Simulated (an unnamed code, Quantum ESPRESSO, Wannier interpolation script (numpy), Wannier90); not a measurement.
## TePb: topological class of the filled bands

Aim: the topological invariants of the filled bands of TePb with spin–orbit coupling.

Program: the unnamed code. Level of theory: PBE, plane waves, spinors with spin–orbit coupling. Results are calculated unless marked as measured.

**1. The structure**

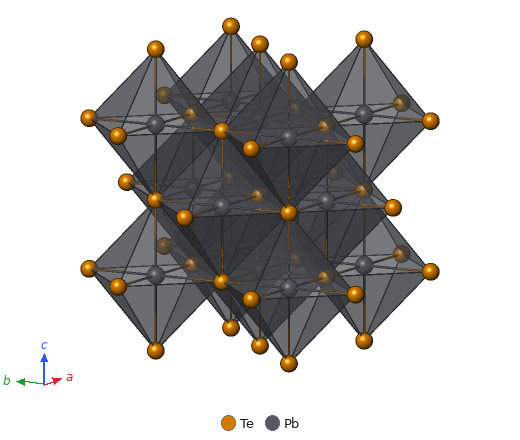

The starting structure, seen from a free direction (tellurium orange, lead dark grey). This picture shows the conventional cell, with its axes. Some periodic images of atoms are drawn too.

As a file:

```cif
data_structure
_symmetry_space_group_name_H-M 'P 1'
_symmetry_Int_Tables_number 1
_cell_length_a 4.5693
_cell_length_b 4.5693
_cell_length_c 4.5693
_cell_angle_alpha 60.000
_cell_angle_beta 60.000
_cell_angle_gamma 60.000
_cell_volume 67.46
loop_
_atom_site_label
_atom_site_type_symbol
_atom_site_fract_x
_atom_site_fract_y
_atom_site_fract_z
_atom_site_occupancy
Te1 Te 0.50000 0.50000 0.50000 1
Pb2 Pb 0.00000 0.00000 0.00000 1
```

The cell is taken from the Crystallography Open Database. 

**2. The state with spin–orbit coupling, the unnamed code**

Spin–orbit coupling can change the order of the bands, so the run uses two-component states.

input.yaml reads:

```yaml
crystal:
  lattice:
    - [0.0, 3.231, 3.231]
    - [3.231, 0.0, 3.231]
    - [3.231, 3.231, 0.0]
  atoms:
    - { symbol: Te, position: [0.5, 0.5, 0.5] }
    - { symbol: Pb, position: [0.0, 0.0, 0.0] }
kpoints:
  mp_grid: { grid: [6, 6, 6] }
  band_path:
    path:
      - [0.0, 0.0, 0.0]
      - [0.5, 0.0, 0.5]
      - [0.625, 0.25, 0.625]
      - [0.375, 0.375, 0.75]
      - [0.0, 0.0, 0.0]
      - [0.5, 0.5, 0.5]
    npoints: 15
scf:
  occupations: { method: fermi_dirac, width: 0.05 }
  n_extra_bands: 8
  max_iter: 120
hamiltonian:
  xc: pbe
  pseudopotentials: { kind: nc_fr }
magnetization:
  noncollinear: true
  spin_orbit: true
basis:
  ecutwfc: 870.0
output:
  write_bands: true
  eigenvalues: true
checkpoint:
  write: ck
```

Launch:

```
dft run input.yaml --threads 2 --pin off --max-ram 6144MiB --backend cpu --events-out ev --progress --plain --runs-dir out
```

Numbers of over 12 decimals in the logs are rounded to 6 here.

Output:

```text
Warning: basis.ecutwfc = 870 eV is below the records' recommended 1088.45545 eV, and the density's cutoff is lower with it unless basis.ecutrho_ratio is high enough to keep the records' density cutoff: compare with a run at a higher cutoff
scf.n_extra_bands = 8 over 30 filled bands (N_el = 30.0): the run solves 38 bands
Engine: dft, aarch64-unknown-linux-gnu
Pseudopotentials: kind: nc_fr
[...]
k-point 0: bands = [... 26 lower, 7.9986, 7.9986, 7.9986, 7.9986, 11.6146, 11.6146, 13.7476, 13.7476, ... 4 higher]
  k-point 1: bands = [... 26 lower, 8.0517, 8.0517, 8.2783, 8.2783, 10.8805, 10.8805, 12.4599, 12.4599, ... 4 higher]
  k-point 2: bands = [... 26 lower, 8.2183, 8.2183, 8.7488, 8.7488, 9.7153, 9.7153, 10.9879, 10.9879, ... 4 higher]
  k-point 15: bands = [... 26 lower, 5.5770, 5.5770, 7.7602, 7.7602, 11.5982, 11.5982, 13.3948, 13.3948, ... 4 higher]
[key lines of the parts left out:]
SCF converged after 7 iterations
Magnetization: |M| = 0.0000 μB,  M = (+0.0000, +0.0000, +0.0000) μB
Free energy (F): -4761.756215 eV
Fermi energy:    9.082305 eV
```

It took 34 s on 2 threads of Arm Neoverse V2, shared host; peak memory 0.76 GiB; 68 s of CPU time.

Read from the output:

```
Fermi energy                      : 9.082 eV
gap, the smaller of mesh and path : 0.09 eV
```

The run, held to time reversal, converged; its Fermi energy lies at 9.08 eV on this program's zero.

The cutoff lies under the one recommended for these potentials, to save time; total energies need not be converged at it.

**3. Topological invariants**

The run restarts from the converged density, follows the filled states over planes of the zone, and reads parities where the symmetry of the state allows it.

input.yaml, the sections that differ from step 2:

```yaml
kpoints:
  mp_grid: { grid: [6, 6, 6] }
checkpoint:
  read: ck
output:
  topological_invariants: true
# crystal, scf, hamiltonian, magnetization, basis: as in step 2
```

Output:

```text
[...]
Crystal: 2 atoms, lattice volume = 67.459 Å³
Basis set: ecut = 870 eV, 3839 PW (Γ)
Bands: 38, of which v1, the nominal top of the filled ones, is band 30 counted from 1 (29 counted from 0)
Symmetry: 48 space group operations + 48 with time reversal
[...]
k-points: 16 of 216
[...]
Z2 = 0;(000), z4 = 0
  bands 30 and 31 are separated throughout the zone, as estimated from the states at the SCF's k-points
  smallest direct gap kept (no minimum is searched for): 0.0907 eV, known to 5.2e-4 eV, at k = (0.0000, 0.0000, -0.5000) in reciprocal vectors
  plane       ν
  k1 = 0      0
  k1 = 1/2    0
  k2 = 0      0
  k2 = 1/2    0
  k3 = 0      0
  k3 = 1/2    0
[key lines of the parts left out:]
Converged-ψ floor refinement (derivative, response, wavefunction or occupation consumer): ⟨swp⟩=6.8  Hψ=2986  notcnv=0
SCF converged after 2 iterations
Magnetization: |M| = 0.0000 μB,  M = (+0.0000, +0.0000, +0.0000) μB
Free energy (F): -4761.756215 eV
Fermi energy:    9.082314 eV
```

Elapsed: 99 s, on 2 threads; peak memory 1.6 GiB; 3.2 min of CPU time.

Planes of the zone:

| normal | place | result |
| --- | --- | --- |
| b1 | centre | ν = 0 |
| b1 | face | ν = 0 |
| b2 | centre | ν = 0 |
| b2 | face | ν = 0 |
| b3 | centre | ν = 0 |
| b3 | face | ν = 0 |

Odd-parity filled bands at the time-reversal-invariant points:

| k | odd bands |
| --- | --- |
| (0.0, 0.0, 0.0) | 6 |
| (0.0, 0.0, 0.5) | 14 |
| (0.0, 0.5, 0.0) | 14 |
| (0.0, 0.5, 0.5) | 6 |
| (0.5, 0.0, 0.0) | 14 |
| (0.5, 0.0, 0.5) | 6 |
| (0.5, 0.5, 0.0) | 6 |
| (0.5, 0.5, 0.5) | 14 |

These indices vanish; phases protected by mirrors or rotations are not tested by them.

**4. Summary of results**

```json
{
  "direct gap between filled and empty bands": "open",
  "Z₂ indices": "0;(000)",
  "Z₄ index from parities": "0"
}
```

In words: These indices vanish; phases protected by mirrors or rotations are not tested by them.

[Logs and program files are shortened in this print: banners, set-up blocks, solver, clock and traceback lines can be left out without a mark of their own.]

[Logs are printed without paths, hosts, clocks, repeated set-up lines and the standing remarks that a program may print on its own settings, such as how far it seeks lower states.]

[Hosts, paths, dates, database ids (printed as entryN), source tags and the programs' standing remarks are cut or masked in the printed files.]

[Where a cell is said to come from a database of computed structures, the database is the Materials Project.]

[Lattice constants of own cells that a recipe calls measured were typed without a cited source.]

[This study's Quantum ESPRESSO runs used version 7.5.]
